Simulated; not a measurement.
# Se on the O site in BaO: how the atoms around it move

Se on the O site in BaO, a crystal with space group Fm3̄m: charge state +1, in a supercell of 54 atoms whose total spin moment was set to 1 μB. The atoms were relaxed with r²SCAN.

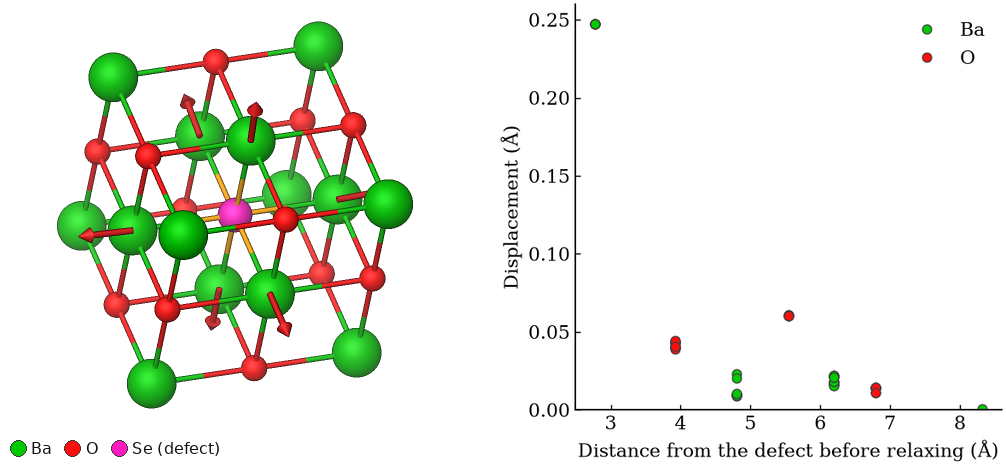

Left: the surroundings of the defect before relaxing, with arrows 6 times as long as the displacements. Right: how far each other atom moves.

The nearest neighbours of the Se atom are six Ba. Their distance from it grows from 2.77 to 3.02 Å on average. The largest displacement of another atom is 0.25 Å; beyond 5.9 Å, half the shortest distance between a defect and its periodic image, no atom moves by more than 0.03 Å.

Measured cost: 12 min on 4 threads of Arm Neoverse V2, shared host (relaxation of atoms, r2SCAN, spin-polarised, Ba27SeO26, 54 atoms, charge +1, k-mesh 1×1×1, cutoff 500 eV).
